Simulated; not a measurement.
## ScF3 (Pm-3m): H_i (bond centre, by F), q = +1

How does the lattice of ScF3 (Pm-3m) respond to H_i (bond centre, by F) at charge +1, and which states lie at the filling edge? The model is a cell of 48 host atoms with 1 H put in.

Method: plane-wave PAW DFT, LDA; relaxation and single points of a defect supercell at fixed charge in a uniform background.

### Step 1. Starting point

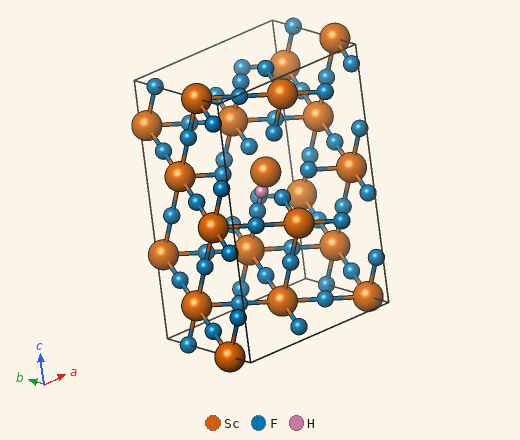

Start, viewed slightly off an axis; scandium orange, fluorine blue, hydrogen pink. Some periodic images of atoms are drawn too.

The cell holds 49 atoms: 12 Sc, 36 F and 1 H. Cell: a = 8.884 Å, b = 8.884 Å, c = 11.238 Å, α = 71.6°, β = 71.6°, γ = 66.4°. It derives from ScF3 (space group Pm-3m). Nearest the centre at fractional (0.500, 0.250, 0.500): H49 at 0.00 Å, F14 at 0.99 Å, Sc28 at 0.99 Å, F43 at 2.22 Å, F34 at 2.22 Å, F46 at 2.22 Å, F36 at 2.22 Å, Sc5 at 2.98 Å. The cell carries charge +1.

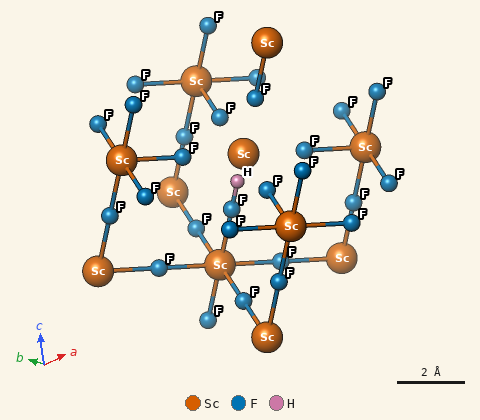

The atoms within 5 Å of the centre.

Coordinates:

```xyz
49
Lattice="-2.8094 4.8660 6.8816 5.6188 0.0000 6.8816 5.6188 9.7321 0.0000" Properties=species:S:1:pos:R:3 pbc="T T T"
Sc    0.0000    0.0000    0.0000
Sc    2.8094    1.6220    2.2939
Sc    5.6188    3.2440    4.5877
Sc    0.0000    3.2440    4.5877
Sc    2.8094    4.8660    6.8816
Sc    5.6188    6.4880    9.1755
F     1.4047    0.8110    1.1469
F     4.2141    2.4330    3.4408
F     7.0235    4.0550    5.7347
F     1.4047    4.0550    5.7347
F     4.2141    5.6771    8.0286
F     4.2141    2.4330   10.3224
F     0.0000    4.8660    3.4408
F     2.8094    6.4880    5.7347
F     2.8094    3.2440    8.0286
F     0.0000    8.1101    8.0286
F     0.0000    4.8660   10.3224
F     2.8094    6.4880   12.6163
F     1.4047    2.4330    3.4408
F     4.2141    4.0550    5.7347
F     7.0235    5.6770    8.0286
F    -1.4047    4.0550    5.7347
F     1.4047    5.6770    8.0286
F     4.2141    7.2990   10.3224
Sc    2.8094    4.8660    0.0000
Sc    5.6188    6.4880    2.2939
Sc    8.4282    8.1101    4.5877
Sc    2.8094    8.1101    4.5877
Sc    5.6188    9.7321    6.8816
Sc    8.4282   11.3541    9.1755
F     4.2141    5.6771    1.1469
F     7.0235    7.2991    3.4408
F     9.8329    8.9211    5.7347
F     4.2141    8.9211    5.7347
F     7.0235   10.5431    8.0286
F     7.0235    7.2991   10.3224
F     2.8094    9.7321    3.4408
F     5.6188   11.3541    5.7347
F     5.6188    8.1101    8.0286
F     2.8094   12.9761    8.0286
F     2.8094    9.7321   10.3224
F     5.6188   11.3541   12.6163
F     4.2141    7.2990    3.4408
F     7.0235    8.9210    5.7347
F     9.8329   10.5431    8.0286
F     1.4047    8.9210    5.7347
F     4.2141   10.5431    8.0286
F     7.0235   12.1651   10.3224
H     2.8148    7.2990    5.1612
```

The host's dielectric constants go in as inputs: 2.25 for the electrons alone, 8.33 with the ions, from a response run on this crystal (DFPT, PBEsol) at that run's own cell.

The cell's shortest repeat is 8.9 Å.

### Step 2. Relaxing the atoms, LDA

Each atom starts 0.05 Å or so off its site in a random direction. Forces are taken at the zone centre alone. The cell holds 1 electron fewer than the neutral one, with a uniform background that keeps it neutral on the whole.

qp1.relax_smeared/input.yaml reads:

```yaml
crystal:
  lattice:
    - [-2.80940476, 4.86603183, 6.88161697]
    - [5.61880952, 5.0e-08, 6.881617]
    - [2.80940476, 4.86603178, -3.0e-08]
  atoms:
    - { symbol: Sc, position: [0.0, 0.0, 0.0] }
    - { symbol: Sc, position: [0.0, 0.33333333, 0.33333333] }
    - { symbol: Sc, position: [0.0, 0.66666667, 0.66666667] }
    - { symbol: Sc, position: [0.5, 0.16666667, 0.16666667] }
    - { symbol: Sc, position: [0.5, 0.5, 0.5] }
    - { symbol: Sc, position: [0.5, 0.83333333, 0.83333333] }
    - { symbol: F, position: [1.75e-06, 0.16666491, 0.16666842] }
    - { symbol: F, position: [1.75e-06, 0.49999825, 0.50000175] }
    - { symbol: F, position: [1.75e-06, 0.83333158, 0.83333509] }
    - { symbol: F, position: [0.50000175, 0.33333158, 0.33333509] }
    - { symbol: F, position: [0.50000175, 0.66666491, 0.66666842] }
    - { symbol: F, position: [0.50000175, 0.99999825, 1.75e-06] }
    - { symbol: F, position: [0.49999825, 1.75e-06, 0.50000175] }
    - { symbol: F, position: [0.49999825, 0.33333509, 0.83333509] }
    - { symbol: F, position: [0.49999825, 0.66666842, 0.16666842] }
    - { symbol: F, position: [0.99999825, 0.16666842, 0.66666842] }
    - { symbol: F, position: [0.99999825, 0.50000175, 1.75e-06] }
    - { symbol: F, position: [0.99999825, 0.83333509, 0.33333509] }
    - { symbol: F, position: [0.25, 0.25, 0.24999649] }
    - { symbol: F, position: [0.25, 0.58333333, 0.58332983] }
    - { symbol: F, position: [0.25, 0.91666667, 0.91666316] }
    - { symbol: F, position: [0.75, 0.08333333, 0.08332983] }
    - { symbol: F, position: [0.75, 0.41666667, 0.41666316] }
    - { symbol: F, position: [0.75, 0.75, 0.74999649] }
  supercell: [1, 1, 2]
  defects:
    - { interstitial: { symbol: H, position: [0.499517, 0.250483, 0.500241] } }
total_charge: 1
basis:
  ecutwfc: 420
  xc_grid: 2
hamiltonian:
  xc: lda
kpoints:
  mp_grid: { grid: [1, 1, 1] }
scf:
  occupations: { method: fermi_dirac, width: 0.01 }
  max_iter: 100
output:
  forces: true
  charged_corrections: { epsilon: 2.25, static_epsilon: 8.33 }
relax:
  f_tol: 0.01
  max_steps: 80
  random_displacement: { amplitude: 0.05, seed: 7 }
checkpoint:
  write: "../qp1.relax_smeared.run"
  compress: false
  write_wavefunctions: true
  write_every: 100000
```

Command:

```
$ dft run input.yaml --threads 4 --pin off --max-ram 7536MiB --backend cpu --events-out ev --progress --plain --runs-dir out
```

Numbers of over 12 decimals in the logs are rounded to 6 here.

Log:

```text
[... repeated set-up lines and file paths are left out, and long positions are rounded to six places ...]
Engine: dft, x86_64-unknown-linux-gnu
Pseudopotentials: kind: paw
Pseudopotential: Sc, paw, valence charge 11, recommended cutoff 420 eV (normal), Sc.paw
Pseudopotential: F, paw, valence charge 7, recommended cutoff 420 eV (normal), F.paw
Pseudopotential: H, paw, valence charge 1, recommended cutoff 420 eV (normal), H.paw
Functional definition: SPW92
  exchange = slater_x
  correlation = pw_c
Crystal: 49 atoms, lattice volume = 752.610 Å³
Basis set: ecut = 420 eV, 14745 PW (Γ), exchange–correlation on 120×120×160 points (8 copies of the dense FFT grid, shifted against one another)
Bands: 241, of which v1, the nominal top of the filled ones, is band 192 counted from 1 (191 counted from 0)
Symmetry: 1 space group operations
k-points: 1
Non-local potential: Sc, projectors of the file, l = 0: 3, l = 1: 2, l = 2: 3, l = 3: 1
Non-local potential: F, projectors of the file, l = 0: 2, l = 1: 2, l = 2: 1
Non-local potential: H, projectors of the file, l = 0: 2, l = 1: 1
PAW form: soft (Blöchl's): semilocal exchange-correlation on the pseudo side does not see the compensation charge
PAW frozen core: Sc, regenerated for the run's functional, and the local potential with it (the file was generated under x = pbe(κ = 0.804, μ = 0.219515), c = pbe(β = 0.066725))
PAW frozen core: F, regenerated for the run's functional, and the local potential with it (the file was generated under x = pbe(κ = 0.804, μ = 0.219515), c = pbe(β = 0.066725))
PAW one-centre angular grid: Sc, 590 points (default); XC on 64 Gauss nodes
PAW one-centre angular grid: F, 110 points (default); XC on 64 Gauss nodes
PAW one-centre angular grid: H, 110 points (default); XC on 64 Gauss nodes
Initial density: superposition of atomic densities (neutral atoms scaled as one to the charged cell's electrons: chi_scale 0, normalization atom), corrected by the library's trained network
Initial wavefunctions: pseudopotential atomic-orbital guess
Functional: x = slater, c = lda
SCF iter   1: F=—  HF=-53738.763883 eV  |F-HF|=—  |Δ(HF+E_count)|=         —  Δρ=1.98e-2  dr2=3.60e0  ethr=1.77e-3  ⟨swp⟩=5.0  Hψ=868  notcnv=0  defer=11
preconditioner: auto → Resta (q_TF=auto, 2.439 Å⁻¹)  ε∞=3.3  [insulator: Δε(μ)=5.224 eV  Ē_g=17.011 eV  σ=0.010 eV  W_gap=1.00  n_scr=198 (ndim 8)  ℏωp=25.7 eV  f_vac=0.287  D(μ)=0.00/eV (n_scr^D=0)  ε∞_Penn≈3.3]
SCF iter   2: F=—  HF=-53737.724993 eV  |F-HF|=—  |Δ(HF+E_count)|=    1.04e0  Δρ=7.99e-3  dr2=5.54e-1  ethr=9.37e-4  ⟨swp⟩=3.0  Hψ=478  notcnv=0  defer=45
SCF iter   3: F=—  HF=-53737.553489 eV  |F-HF|=—  |Δ(HF+E_count)|=   1.72e-1  Δρ=3.97e-3  dr2=1.37e-1  ethr=1.44e-4  ⟨swp⟩=3.0  Hψ=478  notcnv=0  defer=45
SCF iter   4: F=—  HF=-53737.511744 eV  |F-HF|=—  |Δ(HF+E_count)|=   4.17e-2  Δρ=1.61e-3  dr2=2.46e-2  ethr=3.57e-5  ⟨swp⟩=3.0  Hψ=395  notcnv=0  defer=45
SCF iter   5: F=—  HF=-53737.503609 eV  |F-HF|=—  |Δ(HF+E_count)|=   8.13e-3  Δρ=7.99e-4  dr2=5.83e-3  ethr=6.41e-6  ⟨swp⟩=3.0  Hψ=463  notcnv=0  defer=45
SCF iter   6: F=—  HF=-53737.502166 eV  |F-HF|=—  |Δ(HF+E_count)|=   1.44e-3  Δρ=4.22e-4  dr2=1.30e-3  ethr=1.52e-6  ⟨swp⟩=2.0  Hψ=380  notcnv=0  defer=45
SCF iter   7: F=—  HF=-53737.503148 eV  |F-HF|=—  |Δ(HF+E_count)|=   9.81e-4  Δρ=9.57e-5  dr2=1.07e-4  ethr=3.39e-7  ⟨swp⟩=2.0  Hψ=379  notcnv=0  defer=45
SCF iter   8: F=—  HF=-53737.503166 eV  |F-HF|=—  |Δ(HF+E_count)|=   1.85e-5  Δρ=7.31e-5  dr2=2.89e-5  ethr=2.78e-8  ⟨swp⟩=3.0  Hψ=376  notcnv=0  defer=45
SCF iter   9: F=-53737.503166 eV  HF=-53737.503164 eV  |F-HF|=1.71e-6  |Δ(HF+E_count)|=   1.77e-6  Δρ=1.63e-5  dr2=1.95e-6  ethr=6.51e-10  ⟨swp⟩=3.0  Hψ=813  notcnv=0
SCF 1 converged in 9 iterations: F = -53737.503166 eV  dr2 = 1.95e-6
  greatest PAW one-centre occupation: 1.003 electrons in one spin orbital (limit 2), on the Sc atom at site 27 (counted from 0), in its partial waves of l = 1
relax step   1: F+E_penalty+E_count = -53737.50316614 eV  Δ(F+E_penalty+E_count) = +0.000e0 eV  max|allowed force component| = 3.354e1 eV/Å  Δτ_max = 0.0000 Å  (9 SCF iters, dr2 threshold 2.50e-6 eV, accepted)
[... the SCF cycles and remarks between the steps are left out from here to the last step ...]
relax step   2: F+E_penalty+E_count = -53744.61557321 eV  Δ(F+E_penalty+E_count) = -7.112e0 eV  max|allowed force component| = 1.447e1 eV/Å  Δτ_max = 0.1310 Å  (7 SCF iters, dr2 threshold 1.00e-4 eV, accepted)
relax step   3: F+E_penalty+E_count = -53747.74666136 eV  Δ(F+E_penalty+E_count) = -3.131e0 eV  max|allowed force component| = 5.023e0 eV/Å  Δτ_max = 0.1700 Å  (6 SCF iters, dr2 threshold 1.00e-4 eV, accepted)
relax step   4: F+E_penalty+E_count = -53748.99925628 eV  Δ(F+E_penalty+E_count) = -1.253e0 eV  max|allowed force component| = 1.176e0 eV/Å  Δτ_max = 0.1640 Å  (6 SCF iters, dr2 threshold 1.00e-4 eV, accepted)
relax step   5: F+E_penalty+E_count = -53749.32847595 eV  Δ(F+E_penalty+E_count) = -3.292e-1 eV  max|allowed force component| = 1.560e0 eV/Å  Δτ_max = 0.2000 Å  (5 SCF iters, dr2 threshold 8.65e-5 eV, accepted)
relax step   6: F+E_penalty+E_count = -53749.74692338 eV  Δ(F+E_penalty+E_count) = -4.184e-1 eV  max|allowed force component| = 1.489e0 eV/Å  Δτ_max = 0.1948 Å  (5 SCF iters, dr2 threshold 1.00e-4 eV, accepted)
relax step   7: F+E_penalty+E_count = -53750.27972821 eV  Δ(F+E_penalty+E_count) = -5.328e-1 eV  max|allowed force component| = 1.699e0 eV/Å  Δτ_max = 0.1946 Å  (5 SCF iters, dr2 threshold 1.00e-4 eV, accepted)
relax step   8: F+E_penalty+E_count = -53750.82502452 eV  Δ(F+E_penalty+E_count) = -5.453e-1 eV  max|allowed force component| = 1.448e0 eV/Å  Δτ_max = 0.1946 Å  (5 SCF iters, dr2 threshold 1.00e-4 eV, accepted)
relax step   9: F+E_penalty+E_count = -53751.40962902 eV  Δ(F+E_penalty+E_count) = -5.846e-1 eV  max|allowed force component| = 1.340e0 eV/Å  Δτ_max = 0.1955 Å  (5 SCF iters, dr2 threshold 1.00e-4 eV, accepted)
relax step  10: F+E_penalty+E_count = -53751.75941209 eV  Δ(F+E_penalty+E_count) = -3.498e-1 eV  max|allowed force component| = 7.313e-1 eV/Å  Δτ_max = 0.1950 Å  (5 SCF iters, dr2 threshold 1.00e-4 eV, accepted)
relax step  11: F+E_penalty+E_count = -53751.96015251 eV  Δ(F+E_penalty+E_count) = -2.007e-1 eV  max|allowed force component| = 4.074e-1 eV/Å  Δτ_max = 0.2000 Å  (5 SCF iters, dr2 threshold 1.00e-4 eV, accepted)
relax step  12: F+E_penalty+E_count = -53752.08291433 eV  Δ(F+E_penalty+E_count) = -1.228e-1 eV  max|allowed force component| = 1.882e-1 eV/Å  Δτ_max = 0.2000 Å  (6 SCF iters, dr2 threshold 4.95e-5 eV, accepted)
relax step  13: F+E_penalty+E_count = -53752.09150169 eV  Δ(F+E_penalty+E_count) = -8.587e-3 eV  max|allowed force component| = 3.238e-1 eV/Å  Δτ_max = 0.1641 Å  (7 SCF iters, dr2 threshold 7.56e-6 eV, accepted)
relax step  14: F+E_penalty+E_count = -53752.11564645 eV  Δ(F+E_penalty+E_count) = -2.414e-2 eV  max|allowed force component| = 8.942e-2 eV/Å  Δτ_max = 0.0651 Å  (5 SCF iters, dr2 threshold 2.24e-5 eV, accepted)
relax step  15: F+E_penalty+E_count = -53752.11799438 eV  Δ(F+E_penalty+E_count) = -2.348e-3 eV  max|allowed force component| = 3.476e-2 eV/Å  Δτ_max = 0.0237 Å  (7 SCF iters, dr2 threshold 6.10e-7 eV, accepted)
relax step  16: F+E_penalty+E_count = -53752.11830446 eV  Δ(F+E_penalty+E_count) = -3.101e-4 eV  max|allowed force component| = 2.163e-2 eV/Å  Δτ_max = 0.0121 Å  (6 SCF iters, accepted)
relax step  17: F+E_penalty+E_count = -53752.11803156 eV  Δ(F+E_penalty+E_count) = +2.729e-4 eV  max|allowed force component| = 3.570e-2 eV/Å  Δτ_max = 0.0188 Å  (7 SCF iters, rejected (line search))
SCF iter   1: F=—  HF=-53752.117216 eV  |F-HF|=—  |Δ(HF+E_count)|=         —  Δρ=3.16e-4  dr2=3.34e-4  ethr=8.33e-7  ⟨swp⟩=5.0  Hψ=570  notcnv=0  defer=42
SCF iter   2: F=—  HF=-53752.117124 eV  |F-HF|=—  |Δ(HF+E_count)|=   9.21e-5  Δρ=1.49e-4  dr2=6.50e-5  ethr=8.70e-8  ⟨swp⟩=2.0  Hψ=414  notcnv=0  defer=42
SCF iter   3: F=—  HF=-53752.118398 eV  |F-HF|=—  |Δ(HF+E_count)|=   1.27e-3  Δρ=3.63e-5  dr2=6.04e-6  ethr=1.69e-8  ⟨swp⟩=2.0  Hψ=373  notcnv=0  defer=42
SCF iter   4: F=—  HF=-53752.118397 eV  |F-HF|=—  |Δ(HF+E_count)|=   6.27e-7  Δρ=1.82e-5  dr2=1.72e-6  ethr=1.57e-9  ⟨swp⟩=2.0  Hψ=379  notcnv=0  defer=42
SCF iter   5: F=—  HF=-53752.118397 eV  |F-HF|=—  |Δ(HF+E_count)|=   3.63e-7  Δρ=3.88e-6  dr2=1.13e-7  ethr=4.49e-10  ⟨swp⟩=2.0  Hψ=375  notcnv=0  defer=42
SCF iter   6: F=-53752.118397 eV  HF=-53752.118397 eV  |F-HF|=1.27e-8  |Δ(HF+E_count)|=   6.79e-9  Δρ=2.03e-6  dr2=2.14e-8  ethr=2.60e-11  ⟨swp⟩=4.0  Hψ=712  notcnv=0
SCF 18 converged in 6 iterations: F = -53752.118397 eV  dr2 = 2.14e-8
relax step  18: F+E_penalty+E_count = -53752.11839668 eV  Δ(F+E_penalty+E_count) = -9.222e-5 eV  max|allowed force component| = 3.617e-3 eV/Å  Δτ_max = 0.0045 Å  (6 SCF iters, accepted)
NSCF: frozen V_eff on 1 k-points
the band table was solved once a step of the walk had ended and its energy, with any forces and stress, was formed, with the checks that follow a solve (926 applications of the Hamiltonian). They found nothing against the state; [...]
SCF converged after 6 iterations
Free energy (F): -53752.118397 eV
Harris-Foulkes:  -53752.118397 eV  (|F-HF|=1.27e-8)
Internal energy: -53752.118397 eV  (E = F + TS)
E sigma→0 (E₀):  -53752.118397 eV
Fermi energy:    2.783156 eV
--- Per-component energies (eV) ---
  E_band       = -4681.862632
  E_kinetic    = 10542.268961
  E_local      = -40049.640654  (includes V_loc(G=0)·N_el)
  E_nonlocal   = 3691.976785
  E_hartree    = 15054.295940
  E_xc         = -4056.345583
  E_vxc        = -5191.993317  (∫ρ·V_xc dr)
  E_paw        = -17650.030806  (= ΣΔE_a)
  E_vpaw       = -3783.144772  (= ΣTr[D̂ρ^β])
  E_aug_tail   = 0.072393  (compensation charges beyond the density's cutoff)
  E_ewald      = -21292.451566
  E_core_change = 7.736135  (= ΣΔE_core)
  E_smearing   = -0.000000  (= −TS)
  E_closure    = -0.000000  (closes the sum)
  E_deformation_potential = 10.973350  (in the stress; not in F)
  Σ components = -53752.118397   (vs F -53752.118397, Δ=0.00e0)
--- Forces (eV/Å), atoms counted from 1 ---
  atom   1  Sc    -0.00011265     0.00028853     0.00021129
  atom   2  Sc     0.00021078    -0.00057346     0.00043972
  [... 2 atoms left out ...]
  atom   5  Sc    -0.00020872     0.00004922    -0.00032333
  [... 5 atoms left out ...]
  atom  11  F      0.00010641     0.00027213     0.00058874
  [... 2 atoms left out ...]
  atom  14  F      0.00024467     0.00137820    -0.00083870
  [... 13 atoms left out ...]
  atom  28  Sc    -0.00040014    -0.00030029     0.00134744
  [... 5 atoms left out ...]
  atom  34  F     -0.00038127    -0.00004419     0.00012125
  [... 1 atom left out ...]
  atom  36  F     -0.00033233     0.00033066     0.00054591
  atom  37  F      0.00035725    -0.00042532    -0.00020901
  [... 5 atoms left out ...]
  atom  43  F     -0.00101107     0.00048344     0.00062157
  [... 2 atoms left out ...]
  atom  46  F      0.00078043     0.00114249    -0.00165841
  [... 2 atoms left out ...]
  atom  49  H     -0.00011657    -0.00361747     0.00186238
  max |Σ_I F_I| component: 1.47e-5 eV/Å
--- Charged-cell corrections in eV (Makov–Payne, q = +1.000 e, ε = 8.330) ---
  F (periodic)     = -53752.118397  (uncorrected; the corrections below are reported, never added to it)
  E_corr1          = +0.268071  (monopole, q²α_M/2εL)
  F Makov-Payne    = -53751.850325  (F + E_corr1; no measured alignment; for a localised charge, not one spread in a band: unchecked)
  no potential alignment in this run, which stands beside a crystal: run the host's input off dft write-host-input, and read the two finished runs by dft place-levels (neither reads a slab, a wire or a sheet, whose cell leaves a vacuum)
--- Band table (eV) ---
  k-point 0: bands = ["-46.0801", "-45.6746", "-45.6656", "-45.5243", [... 233 left out ...] "8.8156", "8.9552", "9.0488", "9.0708"]
--- Relaxed structure (18 steps of the walk, 17 accepted, 0 SCFs on fresh bases) ---
  F+E_penalty+E_count = -53752.11839668 eV   max|allowed force component| = 3.617e-3 eV/Å
  atoms:
    - { symbol: Sc, position: [-0.004575, 0.001453, 0.000529] }
    - { symbol: Sc, position: [0.000286, 0.336463, 0.163037] }
    [... 2 atoms left out ...]
    - { symbol: Sc, position: [0.500299, 0.500788, 0.249500] }
    [... 5 atoms left out ...]
    - { symbol: F, position: [0.501143, 0.659127, 0.340712] }
    [... 2 atoms left out ...]
    - { symbol: F, position: [0.549085, 0.310361, 0.415145] }
    [... 13 atoms left out ...]
    - { symbol: Sc, position: [0.468794, 0.164434, 0.600610] }
    [... 5 atoms left out ...]
    - { symbol: F, position: [0.485025, 0.335643, 0.666298] }
    [... 1 atom left out ...]
    - { symbol: F, position: [0.498608, 1.004479, 0.501178] }
    - { symbol: F, position: [0.512699, -0.007849, 0.750477] }
    [... 5 atoms left out ...]
    - { symbol: F, position: [0.231925, 0.257537, 0.619754] }
    [... 2 atoms left out ...]
    - { symbol: F, position: [0.743347, 0.111947, 0.516400] }
    [... 2 atoms left out ...]
    - { symbol: H, position: [0.685751, 0.213574, 0.443438] }
```

Elapsed: 29 s, on 4 threads of Intel Xeon 6975P-C (Granite Rapids), shared host; peak memory 0.91 GiB.

Relaxation path:

```csv
step,energy less that of the first step (eV),largest force component (eV/Å)
1,0.0000,33.5353
2,-7.1124,14.4685
3,-10.2435,5.0234
4,-11.4961,1.1764
5,-11.8253,1.5604
6,-12.2438,1.4885
7,-12.7766,1.6993
8,-13.3219,1.4476
9,-13.9065,1.3396
10,-14.2562,0.7313
11,-14.4570,0.4074
12,-14.5797,0.1882
13,-14.5883,0.3238
14,-14.6125,0.0894
15,-14.6148,0.0348
16,-14.6151,0.0216
17,-14.6149,0.0357
18,-14.6152,0.0036
```

Relaxation step 17 was tried and not accepted.

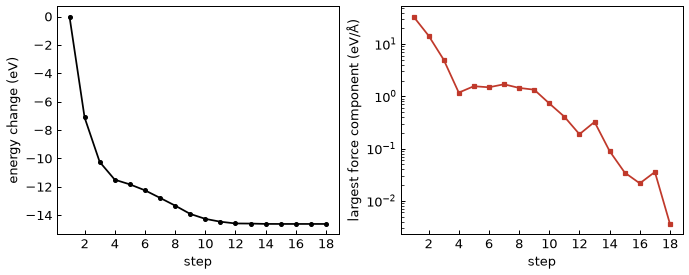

Energy and largest force along the relaxation.

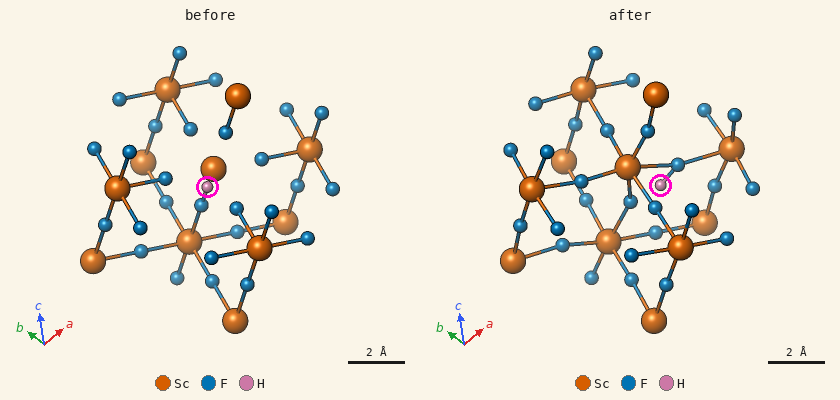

Before and after: the atoms that start within 5 Å of the centre. H49, which moves most, is ringed if it is among them.

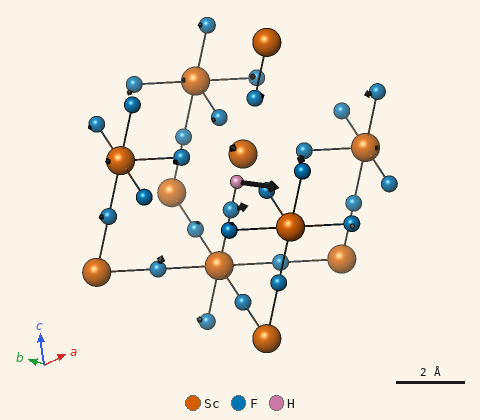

Displacements in the relaxation from the typed sites near the centre, scaled, the mean shift taken out; the longest in the cell stands for 1.52 Å.

The atoms that moved most (Å, from the sites as typed, ahead of the random displacement, the mean shift of all atoms taken out):

```csv
atom,dx,dy,dz,length
H49,-1.054,0.360,1.030,1.517
F14,-0.280,0.231,0.183,0.406
F46,0.033,-0.272,0.154,0.314
F20,-0.010,0.273,-0.132,0.304
Sc28,0.168,0.023,-0.227,0.284
F42,0.179,-0.157,-0.121,0.268
F44,0.031,-0.203,0.008,0.205
F15,0.147,-0.030,-0.128,0.197
```

The largest force component ends at 0.0036 eV/Å, within the tolerance of 0.01 eV/Å. The energy fell by 14.62 eV, counted from the randomly displaced start.

Neighbours of H49 at the end:

```csv
atom,distance (Å)
F46,1.085
F14,1.245
Sc28,2.249
F16,2.512
F36,2.768
F23,2.791
F34,2.824
Sc25,2.899
```

Among the atoms that came to bonding distance: F46–H49 1.08 Å (from 2.22).

(Continued in part 2 of 2.)

[Logs are printed without paths, hosts, clocks, repeated set-up lines and the standing remarks that a program may print on its own settings, such as how far it seeks lower states.]

[Hosts, paths, dates, database ids (printed as entryN), source tags and the programs' standing remarks are cut or masked in the printed files.]

[A defect's name tells the site on which it was built; relaxed atoms can leave that site.]

[For some hosts the program warned that the k-mesh of the response run may be too coarse for force constants and the static dielectric constant; such warnings are not shown here.]
